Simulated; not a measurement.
# Si3N4 (P6_3/m): V_N, q = 0

One charge state (0) of a vacancy in Si3N4 (P6_3/m), run in a cell of 126 host atoms with 1 N taken out.

Program: an electronic-structure code. Level of theory: plane-wave PAW DFT, PBEsol, PBE0 form with 0.1 exact exchange and PBE0 form with 0.2 exact exchange; relaxation and single points of a defect supercell. Results are calculated unless marked as measured.

**1. Set-up**

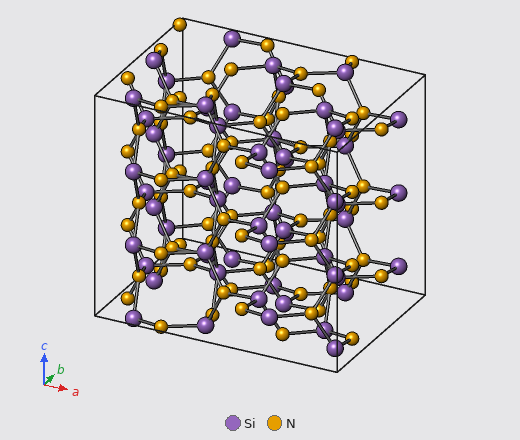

The cell as given, slightly off an axis (silicon purple, nitrogen orange). Bonds to atoms that aren't drawn are left out. Some periodic images of atoms are drawn too.

The cell holds 125 atoms: 54 Si and 71 N. Its edges and angles: a = 13.206 Å, b = 13.206 Å, c = 8.731 Å, α = 90.0°, β = 90.0°, γ = 120.0°. It derives from Si3N4 (space group P6_3/m). Nearest the centre at fractional (0.576, 0.453, 0.583): Si59 at 1.74 Å, Si100 at 1.74 Å, Si56 at 1.74 Å, N62 at 2.78 Å, N81 at 2.82 Å, N122 at 2.82 Å, N74 at 2.82 Å, N115 at 2.82 Å.

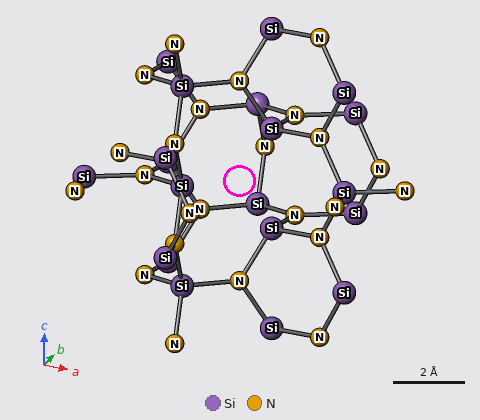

The atoms within 5 Å of the centre. A ring marks the centre wherever it is empty.

Known beforehand: the electronic dielectric constant, (4.29, 4.29, 4.37), and the static one, (8.29, 8.29, 8.25), computed on the host (DFPT, PBEsol).

The cell's shortest repeat is 8.7 Å.

The total moment is held at 1 μB.

**2. Relaxing the atoms, PBEsol**

Each atom starts 0.04 Å or so off its site in a random direction: a symmetric start keeps its symmetry, and would miss off-centre moves and Jahn–Teller distortions. Forces are taken at one point at (¼, ¼, ¼). The electron count is odd, so at least one spin is unpaired; this run locks the moment at 1 μB.

q0_M1.relax/input.yaml

```yaml
crystal:
  lattice:
    - [11.43668372, 6.60297242, 0.0]
    - [-11.43668372, 6.60297242, 0.0]
    - [0.0, 0.0, 2.91025635]
  atoms:
    - { symbol: Si, position: [0.019501, 0.806555, 0.75] }
    - { symbol: Si, position: [0.352834, 0.473222, 0.75] }
    - { symbol: Si, position: [0.686167, 0.139889, 0.75] }
    - { symbol: Si, position: [0.212945, 0.019501, 0.25] }
    - { symbol: Si, position: [0.546278, 0.686167, 0.25] }
    - { symbol: Si, position: [0.879612, 0.352834, 0.25] }
    - { symbol: Si, position: [0.139889, 0.453722, 0.25] }
    - { symbol: Si, position: [0.473222, 0.120388, 0.25] }
    - { symbol: Si, position: [0.806555, 0.787055, 0.25] }
    - { symbol: Si, position: [0.193445, 0.212945, 0.75] }
    - { symbol: Si, position: [0.526778, 0.879612, 0.75] }
    - { symbol: Si, position: [0.860111, 0.546278, 0.75] }
    - { symbol: Si, position: [0.120388, 0.647166, 0.75] }
    - { symbol: Si, position: [0.453722, 0.313833, 0.75] }
    - { symbol: Si, position: [0.787055, 0.980499, 0.75] }
    - { symbol: Si, position: [0.313833, 0.860111, 0.25] }
    - { symbol: Si, position: [0.647166, 0.526778, 0.25] }
    - { symbol: Si, position: [0.980499, 0.193445, 0.25] }
    - { symbol: "N", position: [0.0, 0.666667, 0.75] }
    - { symbol: "N", position: [0.333333, 0.333333, 0.75] }
    - { symbol: "N", position: [0.666667, 0.0, 0.75] }
    - { symbol: "N", position: [0.0, 0.333333, 0.25] }
    - { symbol: "N", position: [0.333333, 0.0, 0.25] }
    - { symbol: "N", position: [0.666667, 0.666667, 0.25] }
    - { symbol: "N", position: [0.213458, 0.456533, 0.75] }
    - { symbol: "N", position: [0.546792, 0.123199, 0.75] }
    - { symbol: "N", position: [0.880125, 0.789866, 0.75] }
    - { symbol: "N", position: [0.090259, 0.880125, 0.25] }
    - { symbol: "N", position: [0.423592, 0.546792, 0.25] }
    - { symbol: "N", position: [0.756926, 0.213458, 0.25] }
    - { symbol: "N", position: [0.123199, 0.576408, 0.25] }
    - { symbol: "N", position: [0.456533, 0.243074, 0.25] }
    - { symbol: "N", position: [0.789866, 0.909741, 0.25] }
    - { symbol: "N", position: [0.210134, 0.090259, 0.75] }
    - { symbol: "N", position: [0.543467, 0.756926, 0.75] }
    - { symbol: "N", position: [0.876801, 0.423592, 0.75] }
    - { symbol: "N", position: [0.119875, 0.210134, 0.25] }
    - { symbol: "N", position: [0.453208, 0.876801, 0.25] }
    - { symbol: "N", position: [0.786542, 0.543467, 0.25] }
    - { symbol: "N", position: [0.243074, 0.786542, 0.75] }
    - { symbol: "N", position: [0.576408, 0.453208, 0.75] }
    - { symbol: "N", position: [0.909741, 0.119875, 0.75] }
  supercell: [1, 1, 3]
  defects: [{ vacancy: 82 }]
basis:
  ecutwfc: 420
  xc_grid: 2
hamiltonian:
  xc: pbesol
  pseudopotentials: { kind: paw, paw: { folder: soft_1 }, xc_functional: pbe }
kpoints:
  mp_grid: { grid: [1, 1, 1], shift: [0.25, 0.25, 0.25] }
magnetization:
  spin_polarized: true
  initial_magnetization: 1
  spin_locking: { lock_magnetization: hard }
scf:
  occupations: { method: fixed }
  max_iter: 80
output:
  forces: true
  charged_corrections:
    epsilon: [4.29, 4.29, 4.37]
    static_epsilon: [8.29, 8.29, 8.25]
    defect_position: [0.576408, 0.453209, 0.583333]
relax:
  f_tol: 0.015
  max_steps: 60
  random_displacement: { amplitude: 0.04, seed: 5891 }
checkpoint:
  write: "../q0_M1.relax.run"
  compress: false
  write_wavefunctions: true
  write_every: 100000
```

Command:

```bash
$ dft run input.yaml --threads 32 --pin off --max-ram 84787MiB --backend cuda --events-out ev --progress --plain --runs-dir out --max-vram 78GiB
```

Numbers of over 12 decimals in the logs are rounded to 6 here.

The log of the run:

```text
[... repeated set-up lines and file paths are left out, and long positions are rounded to six places ...]
Engine: dft, aarch64-unknown-linux-gnu
Pseudopotentials: kind: paw
Pseudopotential: Si, paw, valence charge 4, recommended cutoff 420 eV (normal), soft_1/Si.paw
Pseudopotential: N, paw, valence charge 5, recommended cutoff 420 eV (normal), soft_1/N.paw
Functional definition: PBEsol
  exchange = pbesol_x
  correlation = pbesol_c
[...]
Crystal: 125 atoms, lattice volume = 1318.627 Å³
Basis set: ecut = 420 eV, 25805 PW (Γ), exchange–correlation on 180×180×120 points (8 copies of the dense FFT grid, shifted against one another)
Bands: 411, of which v1, the nominal top of the filled ones, is band 286 counted from 1 (285 counted from 0)
Symmetry: 1 space group operations
k-points: 1
Non-local potential: Si, projectors of the file, l = 0: 2, l = 1: 2, l = 2: 1
Non-local potential: N, projectors of the file, l = 0: 2, l = 1: 2, l = 2: 1
PAW form: soft (Blöchl's): semilocal exchange-correlation on the pseudo side does not see the compensation charge
PAW frozen core: Si, regenerated for the run's functional, and the local potential with it (the file was generated under x = pbe(κ = 0.804, μ = 0.219515), c = pbe(β = 0.066725))
PAW frozen core: N, regenerated for the run's functional, and the local potential with it (the file was generated under x = pbe(κ = 0.804, μ = 0.219515), c = pbe(β = 0.066725))
PAW one-centre angular grid: Si, 110 points (default); XC on 64 Gauss nodes
PAW one-centre angular grid: N, 110 points (default); XC on 64 Gauss nodes
Initial density: superposition of atomic densities (chi_scale 0.1, normalization cell, long waves kept (reshape's long-wave potential 0.17 eV rms))
Starting moments: Σ|m| = 1 μB on 125 of 125 sites
Initial wavefunctions: pseudopotential atomic-orbital guess
[...]
Functional: x = pbesol(κ = 0.804, μ = 0.123457), c = pbesol(β = 0.046)
SCF iter   1: F=—  HF=-60670.913039 eV  |Δ(HF+E_count)|=         —  Δρ=7.35e-2 (↑7.31e-2 ↓7.35e-2)  dr2=2.98e2  dr2_m=1.02e-1  M=1.000 μB ∫|m|=1.023 μB  Hψ=3272
preconditioner: auto → Resta (q_TF=auto, 2.373 Å⁻¹)  ε∞=3.6  [insulator: Δε(μ)=0.117 eV  Ē_g=15.300 eV  n_scr=282 (ndim 8)  ℏωp=24.4 eV  f_vac=0.010  ε∞_Penn≈3.6]
spin=Collinear: Resta preconditioning applied to the charge; magnetization (m = ρ↑ − ρ↓) channel mixes plain (no charge-response kernel on spin).
SCF iter   2: F=—  HF=-60598.803148 eV  |Δ(HF+E_count)|=    7.21e1  Δρ=3.75e-2 (↑3.72e-2 ↓3.75e-2)  dr2=7.49e1  dr2_m=5.23e-2  M=1.000 μB ∫|m|=1.021 μB  Hψ=1414
[...]
SCF iter  14: F=-60576.928630 eV  HF=-60576.928630 eV  |Δ(HF+E_count)|=   7.41e-9  Δρ=1.96e-6 (↑1.96e-6 ↓4.47e-7)  dr2=8.21e-8  dr2_m=1.18e-8  M=1.000 μB ∫|m|=1.061 μB  Hψ=1315
SCF 1 converged in 14 iterations: F = -60576.928630 eV  dr2 = 8.21e-8
  greatest PAW one-centre occupation: 0.798 electrons in one spin orbital (limit 2), on the N atom at site 65 (counted from 0), in its partial waves of l = 0
relax step   1: F+E_penalty+E_count = -60576.92862995 eV  Δ(F+E_penalty+E_count) = +0.000e0 eV  max|allowed force component| = 2.410e0 eV/Å  Δτ_max = 0.0000 Å  (14 SCF iters, dr2 threshold 5.63e-6 eV, accepted)
[... the SCF cycles and remarks between the steps are left out from here to the last step ...]
relax step   2: F+E_penalty+E_count = -60579.05640135 eV  Δ(F+E_penalty+E_count) = -2.128e0 eV  max|allowed force component| = 1.544e0 eV/Å  Δτ_max = 0.0681 Å  (6 SCF iters, dr2 threshold 1.00e-4 eV, accepted)
relax step   3: F+E_penalty+E_count = -60580.19469256 eV  Δ(F+E_penalty+E_count) = -1.138e0 eV  max|allowed force component| = 1.168e0 eV/Å  Δτ_max = 0.1611 Å  (6 SCF iters, dr2 threshold 1.00e-4 eV, accepted)
relax step   4: F+E_penalty+E_count = -60580.37668716 eV  Δ(F+E_penalty+E_count) = -1.820e-1 eV  max|allowed force component| = 6.053e-1 eV/Å  Δτ_max = 0.1516 Å  (6 SCF iters, dr2 threshold 1.00e-4 eV, accepted)
relax step   5: F+E_penalty+E_count = -60580.11686749 eV  Δ(F+E_penalty+E_count) = +2.598e-1 eV  max|allowed force component| = 1.612e0 eV/Å  Δτ_max = 0.2000 Å  (6 SCF iters, dr2 threshold 9.84e-5 eV, rejected (line search))
relax step   6: F+E_penalty+E_count = -60580.44577368 eV  Δ(F+E_penalty+E_count) = -6.909e-2 eV  max|allowed force component| = 1.847e-1 eV/Å  Δτ_max = 0.0623 Å  (9 SCF iters, accepted)
relax step   7: F+E_penalty+E_count = -60580.45206861 eV  Δ(F+E_penalty+E_count) = -6.295e-3 eV  max|allowed force component| = 1.035e-1 eV/Å  Δτ_max = 0.0184 Å  (5 SCF iters, dr2 threshold 3.18e-6 eV, accepted)
relax step   8: F+E_penalty+E_count = -60580.45466701 eV  Δ(F+E_penalty+E_count) = -2.598e-3 eV  max|allowed force component| = 5.179e-2 eV/Å  Δτ_max = 0.0249 Å  (6 SCF iters, dr2 threshold 9.98e-7 eV, accepted)
relax step   9: F+E_penalty+E_count = -60580.41154483 eV  Δ(F+E_penalty+E_count) = +4.312e-2 eV  max|allowed force component| = 6.354e-1 eV/Å  Δτ_max = 0.0757 Å  (7 SCF iters, dr2 threshold 6.71e-7 eV, rejected (line search))
[...]
SCF iter   1: F=—  HF=-60580.469418 eV  |Δ(HF+E_count)|=         —  Δρ=1.45e-3 (↑1.45e-3 ↓1.26e-3)  dr2=6.43e-2  dr2_m=2.75e-3  M=1.000 μB ∫|m|=1.071 μB  Hψ=1590
[...]
SCF iter   2: F=—  HF=-60580.461327 eV  |Δ(HF+E_count)|=   8.09e-3  Δρ=1.06e-3 (↑1.06e-3 ↓9.21e-4)  dr2=3.18e-2  dr2_m=1.51e-3  M=1.000 μB ∫|m|=1.071 μB  Hψ=991
SCF iter   3: F=—  HF=-60580.454771 eV  |Δ(HF+E_count)|=   6.56e-3  Δρ=1.99e-4 (↑1.99e-4 ↓1.77e-4)  dr2=1.40e-3  dr2_m=3.99e-5  M=1.000 μB ∫|m|=1.070 μB  Hψ=1018
SCF iter   4: F=—  HF=-60580.455129 eV  |Δ(HF+E_count)|=   3.58e-4  Δρ=6.73e-5 (↑6.73e-5 ↓6.20e-5)  dr2=9.76e-5  dr2_m=5.01e-6  M=1.000 μB ∫|m|=1.070 μB  Hψ=1140
SCF iter   5: F=—  HF=-60580.455035 eV  |Δ(HF+E_count)|=   9.41e-5  Δρ=1.54e-5 (↑1.54e-5 ↓1.47e-5)  dr2=1.00e-5  dr2_m=4.27e-7  M=1.000 μB ∫|m|=1.070 μB  Hψ=1079
SCF iter   6: F=—  HF=-60580.455037 eV  |Δ(HF+E_count)|=   2.44e-6  Δρ=5.33e-6 (↑5.25e-6 ↓5.33e-6)  dr2=1.14e-6  dr2_m=1.53e-8  M=1.000 μB ∫|m|=1.070 μB  Hψ=1152
SCF iter   7: F=—  HF=-60580.455038 eV  |Δ(HF+E_count)|=   4.39e-7  Δρ=2.43e-6 (↑2.43e-6 ↓2.38e-6)  dr2=3.01e-7  dr2_m=1.96e-9  M=1.000 μB ∫|m|=1.070 μB  Hψ=1151
SCF iter   8: F=-60580.455038 eV  HF=-60580.455038 eV  |Δ(HF+E_count)|=   1.21e-7  Δρ=5.31e-7 (↑5.31e-7 ↓5.27e-7)  dr2=2.26e-8  dr2_m=1.46e-10  M=1.000 μB ∫|m|=1.070 μB  Hψ=2135
SCF 10 converged in 8 iterations: F = -60580.455038 eV  dr2 = 2.26e-8
relax step  10: F+E_penalty+E_count = -60580.45503784 eV  Δ(F+E_penalty+E_count) = -3.708e-4 eV  max|allowed force component| = 1.438e-2 eV/Å  Δτ_max = 0.0078 Å  (8 SCF iters, accepted)
[...]
NSCF: frozen V_eff on 1 k-points
the band table was solved once a step of the walk had ended and its energy, with any forces and stress, was formed, with the checks that follow a solve (5726 applications of the Hamiltonian). They found nothing against the state; [...]
SCF converged after 8 iterations
Stability checked in part: among states of this total moment the steps that led to this state did not find it unstable. No probe was made; neither looks for a lower state of another moment (fixed_total_moment; see scf.lower_state_search)
Magnetization: 1.0000 μB (286.0000 up, 285.0000 down)
Absolute magnetization: 1.0718 μB (∫|ρ↑−ρ↓|, with the PAW one-centre terms)
Spin contamination: 0.0029 ħ² per cell (⟨S²⟩ above its minimum at these occupations)
Per-site moments (μB) at R_I (Å): [(0.000103843, 0.714438), (2.0070195533700802e-5, 0.714608), (1.4648948992070828e-6, 0.714974), [... 6 left out ...]
Free energy (F): -60580.455038 eV
Harris-Foulkes:  -60580.455038 eV  (|F-HF|=3.21e-8)
Internal energy: -60580.455038 eV  (E = F + TS)
E sigma→0 (E₀):  -60580.455038 eV
Fermi energy:    9.564563 (↑ 9.564563, ↓ 7.829323) eV
--- Per-component energies (eV) ---
  E_band       = 460.033182
  E_kinetic    = 11805.700701
  E_local      = -18204.833629  (includes V_loc(G=0)·N_el)
  E_nonlocal   = 3635.467962
  E_hartree    = 6424.720153
  E_xc         = -7310.097416
  E_vxc        = -8050.298166  (∫ρ·V_xc dr)
  E_paw        = -35669.678247  (= ΣΔE_a)
  E_vpaw       = -1575.512624  (= ΣTr[D̂ρ^β])
  E_aug_tail   = 0.063564  (compensation charges beyond the density's cutoff)
  E_ewald      = -21265.497419
  E_core_change = 3.699294  (= ΣΔE_core)
  E_smearing   = -0.000000  (= −TS)
  E_closure    = -0.000000  (closes the sum)
  Σ components = -60580.455038   (vs F -60580.455038, Δ=0.00e0)
--- Forces (eV/Å), atoms counted from 1 ---
  atom   1  Si    -0.00103722    -0.00049547    -0.00205454
  atom   2  Si    -0.00366687     0.00504373    -0.00323784
  [... 4 atoms left out ...]
  [... 119 more lines of this table ...]
  max |Σ_I F_I| component: 1.46e-5 eV/Å
--- Band table (eV) ---
  k-point 0 ↑: bands = ["-9.8635", "-9.7137", "-9.6619", "-9.2329", "-9.1850", "-9.1312", "-9.0841", "-9.0379", "-8.8775", "-8.7826", [... rest cut ...]
  k-point 0 ↓: bands = ["-9.8600", "-9.7124", "-9.6527", "-9.2286", "-9.1822", "-9.1258", "-9.0832", "-9.0275", "-8.8736", "-8.7807", [... rest cut ...]
--- Relaxed structure (10 steps of the walk, 8 accepted, 0 SCFs on fresh bases) ---
  F+E_penalty+E_count = -60580.45503784 eV   max|allowed force component| = 1.438e-2 eV/Å
  atoms:
    - { symbol: Si, position: [0.019567, 0.806507, 0.248303] }
    - { symbol: Si, position: [0.353428, 0.473340, 0.250440] }
    [... 4 atoms left out ...]
  [... 119 more lines of this table ...]
```

Run time: 11 s. Hardware: 1 × NVIDIA GB200 with 32 threads of Arm Neoverse V2, shared host; peak memory 1.9 GiB; 46 s of CPU time.

Step by step:

```tsv
step	energy less that of the first step (eV)	largest force component (eV/Å)
1	0.0000	2.4099
2	-2.1278	1.5441
3	-3.2661	1.1678
4	-3.4481	0.6053
5	-3.1882	1.6119
6	-3.5171	0.1847
7	-3.5234	0.1035
8	-3.5260	0.0518
9	-3.4829	0.6354
10	-3.5264	0.0144
```

Relaxation steps 5, 9 were tried and not accepted.

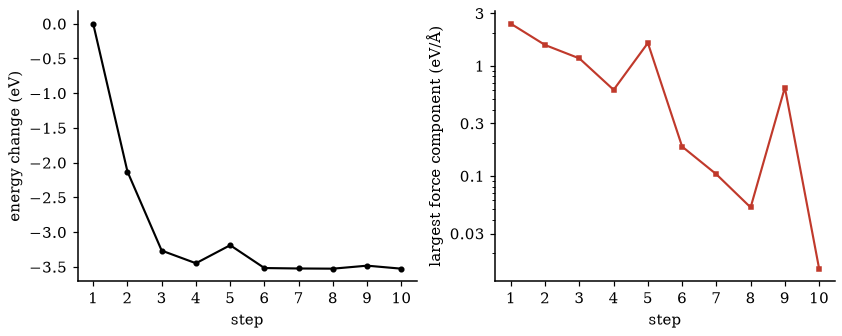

Energy and largest force along the relaxation.

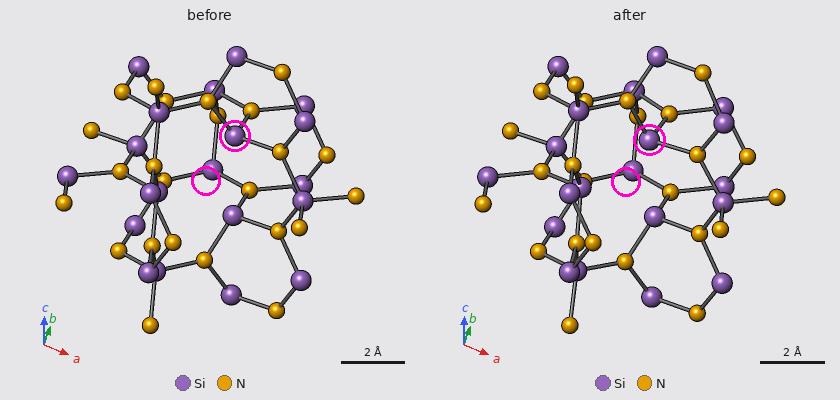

Before and after: the atoms that start within 5 Å of the centre. Si100, which moves most, is ringed if it is among them. A ring with no atom in it marks the empty centre.

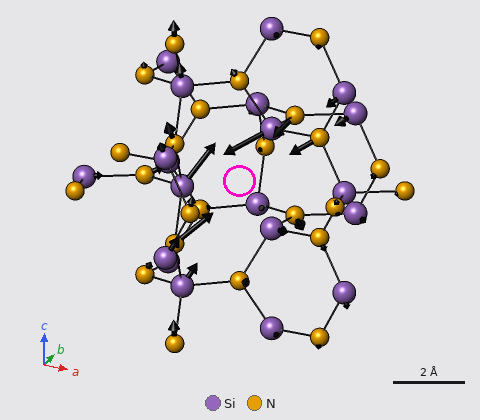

Displacements in the relaxation from the typed sites near the centre, exaggerated; the longest in the cell stands for 0.22 Å. A ring marks the centre wherever it is empty.

The atoms that moved most (Å, from the sites as typed, ahead of the random displacement):

```tsv
atom	dx	dy	dz	length
Si100	0.001	-0.197	-0.093	0.218
Si56	-0.013	0.139	0.163	0.214
N74	0.001	0.160	0.119	0.200
N122	-0.004	-0.116	-0.059	0.130
N107	0.031	-0.092	-0.071	0.121
N115	0.020	-0.033	0.084	0.093
Si14	-0.003	0.050	0.071	0.086
N32	0.001	-0.004	0.081	0.081
```

The largest force component ends at 0.0144 eV/Å, within the tolerance of 0.015 eV/Å. The energy fell by 3.53 eV, counted from the randomly displaced start.

Neighbours of the ideal centre at the end:

```tsv
atom	distance (Å)
Si100	1.558
Si56	1.612
Si59	1.782
N74	2.634
N122	2.702
N62	2.726
N107	2.733
N81	2.845
N115	2.895
```

(Continued in part 2 of 2.)

[Logs are printed without paths, hosts, clocks, repeated set-up lines and the standing remarks that a program may print on its own settings, such as how far it seeks lower states.]

[Hosts, paths, dates, database ids (printed as entryN), source tags and the programs' standing remarks are cut or masked in the printed files.]

[A defect's name tells the site on which it was built; relaxed atoms can leave that site.]

[For some hosts the program warned that the k-mesh of the response run may be too coarse for force constants and the static dielectric constant; such warnings are not shown here.]
